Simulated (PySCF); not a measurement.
# vinyl bromide (C₂H₃Br): electronic excitations at several levels of theory

How much do the electronic excitations of vinyl bromide (C₂H₃Br) (`C=CBr`) depend on the level of theory, and what does each level cost?

The runs use PySCF 2.14.0, with density-fitted response routines of our own; the level of theory stands in each step. All values are computed, except where a source is named. Atoms are numbered from 0 throughout.

**Experimental background.**

From NIST CCCBDB Release 22 (SRD 101), experimental dipoles, for the gas: dipole moment 1.42 D.

NIST CCCBDB Release 22 (SRD 101), experimental polarizabilities reports, for the gas: polarisability 7.59 Å³.

The results are compared with them further down.

### Step 1. The starting structure

6 atoms, charge 0, multiplicity 1; geometry from: MMFF94s.

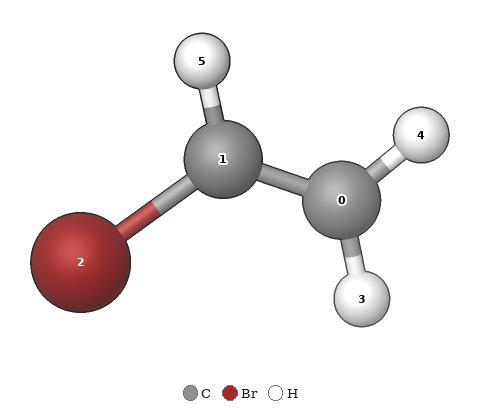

The starting geometry (carbon grey, bromine red, hydrogen white), atoms numbered.

### Step 2. Optimising the geometry at PBE0-D3(BJ)/def2-SVP

What the job is given:

```
{"job": {"xc": "PBE0", "basis": "def2-SVP", "d3": "d3bj", "grid": 1, "kind": "geom"}, "charge": 0, "multiplicity": 1}
C     -0.740081    -0.155013     0.026956
C      0.517616     0.290185    -0.006254
Br     2.004922    -0.804769    -0.157909
H     -0.971759    -1.213521    -0.034606
H     -1.569815     0.537867     0.117243
H      0.759117     1.345251     0.054570
```

The program printed:

```text
step   0  E = -2651.38024813  max force = 0.016846
step   1  E = -2651.38072036  max force = 0.001141
step   2  E = -2651.38072442  max force = 0.000733
step   3  E = -2651.38072716  max force = 0.000411
step   4  E = -2651.38072851  max force = 0.000108
optimisation converged
```

It took 9.3 s on 1 thread, shared host.

Relaxation path:

```tsv
step	energy from step 0 (eV)	largest force component (eV/Å)
0	0.0000	0.8663
1	-0.0129	0.0587
2	-0.0130	0.0377
3	-0.0130	0.0211
4	-0.0131	0.0056
```

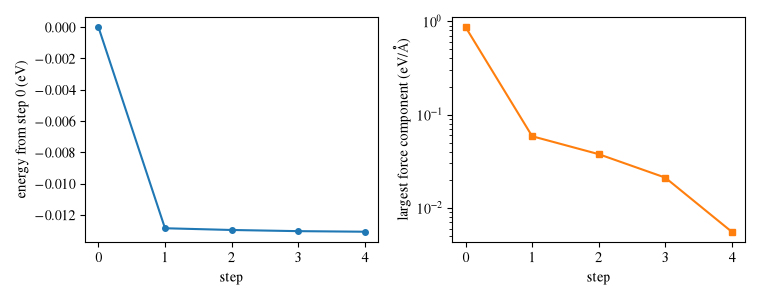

Energy and largest force along the relaxation.

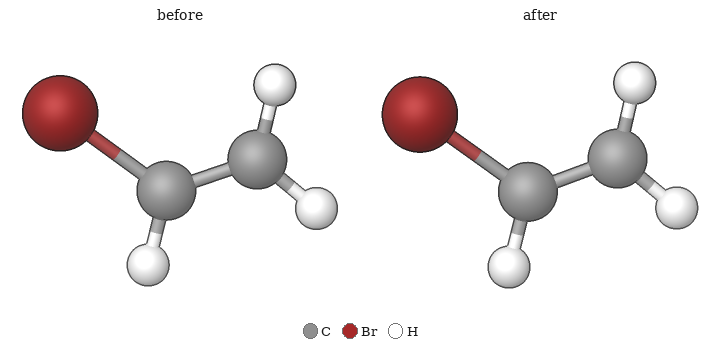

The geometry before (left) and after (right).

Close pairs (by a distance rule), those that changed most:

```tsv
bond	before (Å)	after (Å)	change (Å)
C1–Br2	1.853	1.879	+0.026
C0–H4	1.085	1.093	+0.009
C1–H5	1.084	1.092	+0.008
C0–H3	1.085	1.092	+0.007
C0–C1	1.335	1.328	-0.006
```

The next job starts from the end point, and lists it.

```tsv
at the end point	value
point group (found at 0.08 Å tolerance)	Cs
rotational constants (GHz, main isotopes)	55.118, 4.154, 3.863
dipole moment (D)	1.33
```

### Step 3. TDDFT and polarisability: PBE0/6-31G*

What the job is given:

```
{"job": {"kind": "uv", "xc": "PBE0", "basis": "6-31G*"}, "charge": 0, "multiplicity": 1}
C     -0.741312    -0.160982    -0.008411
C      0.505638     0.295783     0.023772
Br     2.021121    -0.809522    -0.091359
H     -0.971557    -1.224608    -0.103763
H     -1.573382     0.545047     0.061497
H      0.759370     1.354211     0.117825
```

With the program's defaults for keys left out, this is: TDDFT PBE0/6-31G*, vertical, gas phase, core orbitals frozen in the response.

The program printed:

```text
coarse grid: 25112 points
cycle   1  E = -2651.4194861079  dE = -8.430e-01  |g| = 2.468e-01  |ddm| = 2.312e+00
cycle   2  E = -2651.4136047632  dE =  5.881e-03  |g| = 2.870e-01  |ddm| = 4.567e-01
cycle   3  E = -2651.4337334385  dE = -2.013e-02  |g| = 7.356e-02  |ddm| = 2.799e-01
cycle   4  E = -2651.4352182199  dE = -1.485e-03  |g| = 1.414e-02  |ddm| = 7.988e-02
cycle   5  E = -2651.4352628776  dE = -4.466e-05  |g| = 4.748e-03  |ddm| = 1.787e-02
cycle   6  E = -2651.4352701466  dE = -7.269e-06  |g| = 1.634e-03  |ddm| = 8.585e-03
final grid: 51608 points
cycle   7  E = -2651.4352742580  dE =  1.792e-07  |g| = 1.827e-03  |ddm| = 3.771e-03
cycle   8  E = -2651.4352737492  dE =  5.088e-07  |g| = 2.298e-03  |ddm| = 4.345e-03
cycle   9  E = -2651.4352748663  dE = -1.117e-06  |g| = 3.097e-04  |ddm| = 2.458e-03
cycle  10  E = -2651.4352748892  dE = -2.289e-08  |g| = 4.765e-05  |ddm| = 2.767e-04
cycle  11  E = -2651.4352748898  dE = -6.221e-10  |g| = 3.140e-06  |ddm| = 4.232e-05
converged SCF energy = -2651.4352748898

Static polarisability (au): isotropic 35.482, principal 18.420 31.903 56.124

Singlet excitations
state   eV       nm        f      main configurations
  1   6.0780    204.0   0.00046   H->L+1 0.99
  2   6.7661    183.2   0.00015   H-1->L 1.00
  3   6.7944    182.5   0.21759   H->L 0.91
  4   7.0433    176.0   0.00093   H-1->L+1 0.99
  5   8.4202    147.2   0.00269   H-2->L+1 0.91
  6   8.5911    144.3   0.00001   H-3->L 0.88
  7   8.8876    139.5   0.00023   H->L+2 0.90
  8   9.0258    137.4   0.24338   H-2->L 0.84
  9   9.7118    127.7   0.00017   H->L+3 0.93
 10   9.9374    124.8   0.15845   H-3->L+1 0.65, H-1->L+2 0.25

Triplet excitations (Tamm-Dancoff, eV): 4.1357 5.4787 6.2021 6.6458
```

Wall time 3.7 s (1 thread, shared host).

Frontier orbitals and where they lie:

```tsv
orbital	eV	atoms
HOMO−3	-10.42	Br2 32 %, C0 20 %, C1 18 %
HOMO−2	-9.70	Br2 50 %, C1 34 %, C0 16 %
HOMO−1	-8.21	Br2 93 %
HOMO	-7.25	Br2 47 %, C0 35 %, C1 18 %
LUMO	0.06	C0 49 %, C1 45 %, Br2 6 %
LUMO+1	0.51	Br2 53 %, C1 38 %
LUMO+2	3.15	H5 31 %, H4 26 %, C1 21 %
```

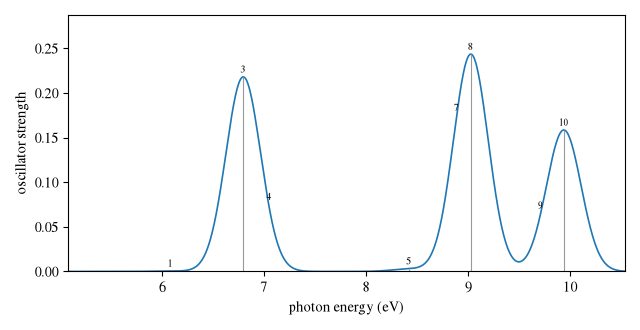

Absorption spectrum from the 10 singlet states computed; above the last one it falls off for lack of states. Lines are broadened to a width of 0.40 eV (Gaussian).

Ground-state properties from the same run:

```tsv
property	computed	measured
dipole moment (D)	1.55	1.42
polarisability (Å³)	5.26	7.59
HOMO–LUMO gap (eV)	7.32	–
−ε(HOMO) (eV)	7.25	–
```

Measured: gas; NIST CCCBDB Release 22 (SRD 101), experimental dipoles; gas; NIST CCCBDB Release 22 (SRD 101), experimental polarizabilities.

### Step 4. Ultraviolet spectrum: PBE0/def2-SVP

Same as in step 3 but for these lines:

```diff
@@ -1,2 +1,2 @@
-{"job": {"kind": "uv", "xc": "PBE0", "basis": "6-31G*"}, "charge": 0, "multiplicity": 1}
+{"job": {"kind": "uv", "xc": "PBE0", "basis": "def2-SVP"}, "charge": 0, "multiplicity": 1}
 C     -0.741312    -0.160982    -0.008411
```

Level: TDDFT PBE0/def2-SVP, vertical, gas phase, core orbitals frozen in the response.

The program printed:

```text
coarse grid: 25112 points
cycle   1  E = -2651.3637086532  dE = -8.797e-01  |g| = 2.286e-01  |ddm| = 2.500e+00
cycle   2  E = -2651.3554284248  dE =  8.280e-03  |g| = 2.880e-01  |ddm| = 4.445e-01
cycle   3  E = -2651.3762247375  dE = -2.080e-02  |g| = 6.299e-02  |ddm| = 2.916e-01
cycle   4  E = -2651.3772998422  dE = -1.075e-03  |g| = 1.359e-02  |ddm| = 7.126e-02
cycle   5  E = -2651.3773415129  dE = -4.167e-05  |g| = 5.043e-03  |ddm| = 1.766e-02
cycle   6  E = -2651.3773497531  dE = -8.240e-06  |g| = 1.352e-03  |ddm| = 8.205e-03
final grid: 51608 points
cycle   7  E = -2651.3773418364  dE =  9.062e-08  |g| = 1.435e-03  |ddm| = 2.839e-03
cycle   8  E = -2651.3773415004  dE =  3.360e-07  |g| = 1.813e-03  |ddm| = 3.238e-03
cycle   9  E = -2651.3773421943  dE = -6.940e-07  |g| = 2.723e-04  |ddm| = 1.889e-03
cycle  10  E = -2651.3773422121  dE = -1.778e-08  |g| = 4.328e-05  |ddm| = 2.523e-04
cycle  11  E = -2651.3773422126  dE = -5.134e-10  |g| = 2.896e-06  |ddm| = 4.156e-05
converged SCF energy = -2651.3773422126

Static polarisability (au): isotropic 36.350, principal 20.228 32.344 56.479

Singlet excitations
state   eV       nm        f      main configurations
  1   6.2799    197.4   0.00074   H->L+1 0.99
  2   6.5133    190.4   0.00002   H-1->L 1.00
  3   6.6175    187.4   0.20669   H->L 0.91
  4   7.1730    172.8   0.00110   H-1->L+1 0.99
  5   8.2134    151.0   0.00019   H->L+2 0.82, H-3->L 0.13
  6   8.4120    147.4   0.00030   H-3->L 0.86, H->L+2 0.14
  7   8.6443    143.4   0.00021   H-2->L+1 0.94
  8   8.8975    139.3   0.21777   H-2->L 0.87
  9   9.0359    137.2   0.00039   H->L+3 0.95
 10   9.4091    131.8   0.02676   H-1->L+2 0.94

Triplet excitations (Tamm-Dancoff, eV): 4.0982 5.6594 6.2811 6.3851
```

It took 4.2 s on 1 thread, shared host.

In short: HOMO -7.32 eV, LUMO -0.16 eV; lowest singlet 6.28 eV.

### Step 5. TDDFT and polarisability: PBE0/def2-TZVP

Same as in step 4 but for these lines:

```diff
@@ -1,2 +1,2 @@
-{"job": {"kind": "uv", "xc": "PBE0", "basis": "def2-SVP"}, "charge": 0, "multiplicity": 1}
+{"job": {"kind": "uv", "xc": "PBE0", "basis": "def2-TZVP"}, "charge": 0, "multiplicity": 1}
 C     -0.741312    -0.160982    -0.008411
```

Level: TDDFT PBE0/def2-TZVP, vertical, gas phase, core orbitals frozen in the response.

The program printed:

```text
coarse grid: 25112 points
cycle   1  E = -2651.7572195566  dE = -8.518e-01  |g| = 3.535e-01  |ddm| = 1.916e+00
cycle   2  E = -2651.7496221300  dE =  7.597e-03  |g| = 3.532e-01  |ddm| = 3.763e-01
cycle   3  E = -2651.7724801306  dE = -2.286e-02  |g| = 1.066e-01  |ddm| = 2.549e-01
cycle   4  E = -2651.7754619156  dE = -2.982e-03  |g| = 1.885e-02  |ddm| = 7.773e-02
cycle   5  E = -2651.7755262323  dE = -6.432e-05  |g| = 8.688e-03  |ddm| = 1.864e-02
cycle   6  E = -2651.7755484770  dE = -2.224e-05  |g| = 8.073e-04  |ddm| = 7.544e-03
cycle   7  E = -2651.7755486502  dE = -1.732e-07  |g| = 1.747e-04  |ddm| = 9.072e-04
final grid: 51608 points
cycle   8  E = -2651.7755535004  dE = -6.589e-09  |g| = 1.599e-04  |ddm| = 8.769e-04
cycle   9  E = -2651.7755534925  dE =  7.847e-09  |g| = 2.398e-04  |ddm| = 2.410e-04
cycle  10  E = -2651.7755535065  dE = -1.394e-08  |g| = 3.714e-05  |ddm| = 1.504e-04
cycle  11  E = -2651.7755535068  dE = -3.588e-10  |g| = 2.616e-06  |ddm| = 2.821e-05
converged SCF energy = -2651.7755535068

Static polarisability (au): isotropic 43.790, principal 29.377 38.531 63.461

Singlet excitations
state   eV       nm        f      main configurations
  1   6.0675    204.3   0.00047   H->L+1 0.99
  2   6.3965    193.8   0.21922   H->L 0.93
  3   6.4297    192.8   0.00039   H-1->L 0.99
  4   6.9686    177.9   0.00095   H-1->L+1 0.99
  5   7.8635    157.7   0.00068   H->L+2 0.95
  6   8.2311    150.6   0.00006   H-3->L 0.94
  7   8.4169    147.3   0.00016   H-2->L+1 0.79, H->L+3 0.17
  8   8.5819    144.5   0.00093   H->L+3 0.80, H-2->L+1 0.18
  9   8.6243    143.8   0.17024   H-2->L 0.86
 10   9.0309    137.3   0.05779   H-1->L+2 0.93

Triplet excitations (Tamm-Dancoff, eV): 4.0654 5.5097 6.1492 6.2996
```

It took 9.9 s on 1 thread, shared host.

This run: HOMO -7.42 eV, LUMO -0.39 eV; lowest singlet 6.07 eV.

(Part 1 of 2 ends here.)
